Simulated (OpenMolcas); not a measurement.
## Ni⁴⁺: multiconfigurational calculation

System: Ni⁴⁺, among 5 point charges of −2.5 e at 1.92 Å, trigonal bipyramid (D3h), axial distortion 0.95, whose field is part of the energies.
Method: state-averaged SS-CASPT2, IPEA shift 0.25, imaginary shift 0.1 hartree, closed shells 3s 3p correlated, active space 6 electrons in the shell 3d, basis ANO-RCC-VDZP, DKH2 scalar Hamiltonian, spin-orbit coupling by RASSI with atomic mean-field integrals (OpenMolcas).

## Input
```
&GATEWAY
Coord
1

Ni 0.0 0.0 0.0
Basis=ANO-RCC-VDZP
Group=NoSym
NoMove
AngMom=0.0 0.0 0.0
AMFI
XField
5 Angstrom 0
1.920000 0.000000 0.000000 -2.500000
-0.960000 1.662769 0.000000 -2.500000
-0.960000 -1.662769 0.000000 -2.500000
0.000000 0.000000 1.824000 -2.500000
0.000000 0.000000 -1.824000 -2.500000
&SEWARD
&RASSCF
FileOrb=start.orb
Symmetry=1
Spin=5
nActEl=6 0 0
Inactive=9
Ras2=5
CIRoot=5 5 1
SDav=5
CIMx=300
Iter=120 100
PrWF=0.3
OrbListing=Nothing
MaxOrb=0
>>> COPY $Project.JobIph JOB001
&RASSCF
FileOrb=start.orb
Symmetry=1
Spin=3
nActEl=6 0 0
Inactive=9
Ras2=5
CIRoot=45 45 1
SDav=45
CIMx=300
Iter=120 100
PrWF=0.3
OrbListing=Nothing
MaxOrb=0
>>> COPY $Project.JobIph JOB002
&RASSCF
FileOrb=start.orb
Symmetry=1
Spin=1
nActEl=6 0 0
Inactive=9
Ras2=5
CIRoot=50 50 1
SDav=50
CIMx=300
Iter=120 100
PrWF=0.3
OrbListing=Nothing
MaxOrb=0
>>> COPY $Project.JobIph JOB003
&RASSI
NrOfJobIphs=3 5 45 50
1 2 3 4 5
1 2 3 4 5 6 7 8 9 10 11 12 13 14 15 16 17 18 19 20 21 22 23 24 25 26 27
28 29 30 31 32 33 34 35 36 37 38 39 40 41 42 43 44 45
1 2 3 4 5 6 7 8 9 10 11 12 13 14 15 16 17 18 19 20 21 22 23 24 25 26 27
28 29 30 31 32 33 34 35 36 37 38 39 40 41 42 43 44 45 46 47 48 49 50
IphNames
JOB001
JOB002
JOB003
EJob
SpinOrbit
DIPRint=1.0
SOCoupling=1000.0
Subsets=2
Property=9
'ANGMOM' 1 'ANGMOM' 2 'ANGMOM' 3 'MLTPL  1' 1 'MLTPL  1' 2 'MLTPL  1' 3
'AMFI' 1 'AMFI' 2 'AMFI' 3
SOProperty=3
'ANGMOM' 1 'ANGMOM' 2 'ANGMOM' 3
>>> COPY JOB001 $Project.JobIph
&CASPT2
Multistate=5 1 2 3 4 5
NoMult
Frozen=5
IPEA=0.25
Imaginary=0.1
MaxIter=60
WThr=0.0 0.3 0.05
PrWF=0.5
NoMix
>>> COPY JOB002 $Project.JobIph
&CASPT2
Multistate=45 1 2 3 4 5 6 7 8 9 10 11 12 13 14 15 16 17 18 19 20 21 22
23 24 25 26 27 28 29 30 31 32 33 34 35 36 37 38 39 40 41 42 43 44 45
NoMult
Frozen=5
IPEA=0.25
Imaginary=0.1
MaxIter=60
WThr=0.0 0.3 0.05
PrWF=0.5
NoMix
>>> COPY JOB003 $Project.JobIph
&CASPT2
Multistate=50 1 2 3 4 5 6 7 8 9 10 11 12 13 14 15 16 17 18 19 20 21 22
23 24 25 26 27 28 29 30 31 32 33 34 35 36 37 38 39 40 41 42 43 44 45 46
47 48 49 50
NoMult
Frozen=5
IPEA=0.25
Imaginary=0.1
MaxIter=60
WThr=0.0 0.3 0.05
PrWF=0.5
NoMix
```

The file start.orb holds starting orbitals from an earlier step. A driver script formed the levels outside the program, from RASSI's spin-orbit matrix and the CASPT2 energies (for multi-state variants, the effective Hamiltonian), averaged over the components of each term or state. The log and the time are those of the CASPT2 step.

Launched with:
```bash
OMP_NUM_THREADS=1 MOLCAS_MEM=1689 MOLCAS_PROJECT=a pymolcas a.inp > a.log  # once for each step of the input, in one work folder
```

## Log (extracts)
```
--- CASPT2 ---
Orbital specifications:
      -----------------------

      Symmetry species                           1
                                                 a
      Frozen orbitals                            5
      Inactive orbitals                          4
      Active orbitals                            5
      Secondary orbitals                        20
      Deleted orbitals                           0
      Number of basis functions                 34
Type of calculation                        SS-CASPT2
      Fock operator                              state-specific
      IPEA shift                                 0.25
      Real shift                                 0.00
      Imaginary shift                            0.10
      The input orbitals will be transformed to quasi-canonical
Reference energy:       -1529.0876876591
      E2 (Non-variational):      -0.2964218137
      Shift correction:          -0.0000533345
      E2 (Variational):          -0.2964751482
      Total energy:           -1529.3841628073
      Residual norm:              0.0000001899
      Reference weight:           0.96460
      Contributions to the CASPT2 correlation energy
      Active & Virtual Only:         -0.0854341102
      One Inactive Excited:          -0.1475137335
      Two Inactive Excited:          -0.0634739700
Reference energy:       -1529.0876876568
      E2 (Non-variational):      -0.2969113951
      Shift correction:          -0.0000537454
      E2 (Variational):          -0.2969651405
      Total energy:           -1529.3846527973
      Residual norm:              0.0000001973
      Reference weight:           0.96446
      Contributions to the CASPT2 correlation energy
      Active & Virtual Only:         -0.0855279810
      One Inactive Excited:          -0.1477552574
      Two Inactive Excited:          -0.0636281567
::    CASPT2 Root  1     Total energy:  -1529.38416281
::    CASPT2 Root  2     Total energy:  -1529.38465280
::    CASPT2 Root  3     Total energy:  -1529.37360514
::    CASPT2 Root  4     Total energy:  -1529.37360513
::    CASPT2 Root  5     Total energy:  -1529.34967077
--- CASPT2 ---
Orbital specifications:
      -----------------------

      Symmetry species                           1
                                                 a
      Frozen orbitals                            5
      Inactive orbitals                          4
      Active orbitals                            5
      Secondary orbitals                        20
      Deleted orbitals                           0
      Number of basis functions                 34
Type of calculation                        SS-CASPT2
      Fock operator                              state-specific
      IPEA shift                                 0.25
      Real shift                                 0.00
      Imaginary shift                            0.10
      The input orbitals will be transformed to quasi-canonical
Reference energy:       -1528.9576369770
      E2 (Non-variational):      -0.2999495430
      Shift correction:          -0.0000525783
      E2 (Variational):          -0.3000021213
      Total energy:           -1529.2576390983
      Residual norm:              0.0000001901
      Reference weight:           0.96448
      Contributions to the CASPT2 correlation energy
      Active & Virtual Only:         -0.0851424970
      One Inactive Excited:          -0.1550368782
      Two Inactive Excited:          -0.0597701678
Reference energy:       -1528.9541390509
      E2 (Non-variational):      -0.3014025776
      Shift correction:          -0.0000541220
      E2 (Variational):          -0.3014566996
      Total energy:           -1529.2555957505
      Residual norm:              0.0000003447
      Reference weight:           0.96391
      Contributions to the CASPT2 correlation energy
      Active & Virtual Only:         -0.0852821053
      One Inactive Excited:          -0.1575829993
      Two Inactive Excited:          -0.0585374730
::    CASPT2 Root  1     Total energy:  -1529.25763910
::    CASPT2 Root  2     Total energy:  -1529.25559575
::    CASPT2 Root  3     Total energy:  -1529.25559520
::    CASPT2 Root  4     Total energy:  -1529.25592406
::    CASPT2 Root  5     Total energy:  -1529.25591004
::    CASPT2 Root  6     Total energy:  -1529.24887466
::    CASPT2 Root  7     Total energy:  -1529.24891953
::    CASPT2 Root  8     Total energy:  -1529.24685635
::    CASPT2 Root  9     Total energy:  -1529.24685588
::    CASPT2 Root 10     Total energy:  -1529.24536832
::    CASPT2 Root 11     Total energy:  -1529.24539084
::    CASPT2 Root 12     Total energy:  -1529.25473992
::    CASPT2 Root 13     Total energy:  -1529.24861299
::    CASPT2 Root 14     Total energy:  -1529.24861275
::    CASPT2 Root 15     Total energy:  -1529.23883731
::    CASPT2 Root 16     Total energy:  -1529.23883711
::    CASPT2 Root 17     Total energy:  -1529.23531578
::    CASPT2 Root 18     Total energy:  -1529.23520992
::    CASPT2 Root 19     Total energy:  -1529.22590777
::    CASPT2 Root 20     Total energy:  -1529.22589422
::    CASPT2 Root 21     Total energy:  -1529.23237131
::    CASPT2 Root 22     Total energy:  -1529.21997297
::    CASPT2 Root 23     Total energy:  -1529.21995695
::    CASPT2 Root 24     Total energy:  -1529.21874352
::    CASPT2 Root 25     Total energy:  -1529.21863347
::    CASPT2 Root 26     Total energy:  -1529.21544796
::    CASPT2 Root 27     Total energy:  -1529.21263597
::    CASPT2 Root 28     Total energy:  -1529.21263589
::    CASPT2 Root 29     Total energy:  -1529.20465918
::    CASPT2 Root 30     Total energy:  -1529.20473180
--- CASPT2 ---
Orbital specifications:
      -----------------------

      Symmetry species                           1
                                                 a
      Frozen orbitals                            5
      Inactive orbitals                          4
      Active orbitals                            5
      Secondary orbitals                        20
      Deleted orbitals                           0
      Number of basis functions                 34
Type of calculation                        SS-CASPT2
      Fock operator                              state-specific
      IPEA shift                                 0.25
      Real shift                                 0.00
      Imaginary shift                            0.10
      The input orbitals will be transformed to quasi-canonical
Reference energy:       -1528.8920413276
      E2 (Non-variational):      -0.2984602772
      Shift correction:          -0.0000499412
      E2 (Variational):          -0.2985102185
      Total energy:           -1529.1905515460
      Residual norm:              0.0000000879
      Reference weight:           0.96524
      Contributions to the CASPT2 correlation energy
      Active & Virtual Only:         -0.0842101770
      One Inactive Excited:          -0.1552223611
      Two Inactive Excited:          -0.0590277392
Reference energy:       -1528.8920413276
      E2 (Non-variational):      -0.2983722547
      Shift correction:          -0.0000499007
      E2 (Variational):          -0.2984221554
      Total energy:           -1529.1904634830
      Residual norm:              0.0000000878
      Reference weight:           0.96527
      Contributions to the CASPT2 correlation energy
      Active & Virtual Only:         -0.0842017849
      One Inactive Excited:          -0.1551577134
      Two Inactive Excited:          -0.0590127564
::    CASPT2 Root  1     Total energy:  -1529.19055155
::    CASPT2 Root  2     Total energy:  -1529.19046348
::    CASPT2 Root  3     Total energy:  -1529.19526609
::    CASPT2 Root  4     Total energy:  -1529.19002301
::    CASPT2 Root  5     Total energy:  -1529.19001539
::    CASPT2 Root  6     Total energy:  -1529.19260203
::    CASPT2 Root  7     Total energy:  -1529.19260205
::    CASPT2 Root  8     Total energy:  -1529.18618444
::    CASPT2 Root  9     Total energy:  -1529.18615852
::    CASPT2 Root 10     Total energy:  -1529.18069325
::    CASPT2 Root 11     Total energy:  -1529.18069332
::    CASPT2 Root 12     Total energy:  -1529.18290429
::    CASPT2 Root 13     Total energy:  -1529.18290420
::    CASPT2 Root 14     Total energy:  -1529.17415230
::    CASPT2 Root 15     Total energy:  -1529.17406793
::    CASPT2 Root 16     Total energy:  -1529.17406982
::    CASPT2 Root 17     Total energy:  -1529.17163042
::    CASPT2 Root 18     Total energy:  -1529.17166848
::    CASPT2 Root 19     Total energy:  -1529.16705149
::    CASPT2 Root 20     Total energy:  -1529.16703324
::    CASPT2 Root 21     Total energy:  -1529.15807335
::    CASPT2 Root 22     Total energy:  -1529.15820979
::    CASPT2 Root 23     Total energy:  -1529.15697924
::    CASPT2 Root 24     Total energy:  -1529.15724316
::    CASPT2 Root 25     Total energy:  -1529.15724312
::    CASPT2 Root 26     Total energy:  -1529.14183382
::    CASPT2 Root 27     Total energy:  -1529.14168439
::    CASPT2 Root 28     Total energy:  -1529.13426910
::    CASPT2 Root 29     Total energy:  -1529.11164848
::    CASPT2 Root 30     Total energy:  -1529.10528244
```

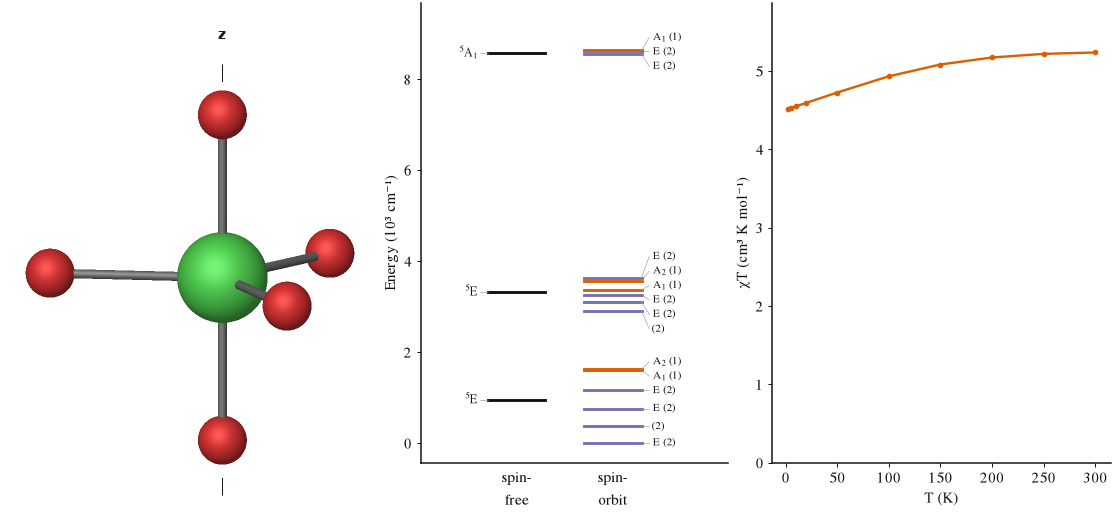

*Ni⁴⁺ (3d⁶) among 5 point charges of −2.5 e at 1.92 Å, arranged as: trigonal bipyramid (D3h), axial distortion 0.95, with its levels and susceptibility. Labels give the representation in O, Td, D4 or D3 as the site allows (double group for half-integer spin) where it could be assigned and, in brackets, the degeneracy; spin-free states, where drawn, share the zero of the spin-orbit levels. Powder susceptibility by Van Vleck's formula.*

The ground level is E, doubly degenerate, 100 % from states of spin multiplicity 5. Its principal g values are 0.00, 0.00 and 12.00, easy-axis. The next level lies at 368 cm⁻¹. The lowest spin-free state is ⁵E, from the free-ion D term; of the same spin there follow at 2,370 cm⁻¹ (⁵E) and 7,620 cm⁻¹ (⁵A₁) above it. χT is 4.51 cm³ K mol⁻¹ at 2 K and 5.23 at 300 K, an effective moment of 6.47 μB.

## Key numbers

```tsv
quantity	value
outcome	converged
energy of the lowest spin-free term	−1529.38441 hartree
energy of the lowest spin-orbit level	−1529.38875 hartree
CASPT2 correlation energy	−0.2967 hartree
largest spread among components of a term	107.5 cm⁻¹
lowest reference weight	0.955
hardware	1 thread of Arm Neoverse V1, 24 GiB of memory available, shared host
wall time	8.1 s
```

## Remarks

The components of ⁵E, which symmetry makes degenerate, are split by 108 cm⁻¹ in CASPT2. This is an artefact; the levels of such states rest on averages and are uncertain by about as much. To bear in mind: point charges lack covalency, field too small at true ligand charges; small active space favours high spin, ground spin may be wrong.
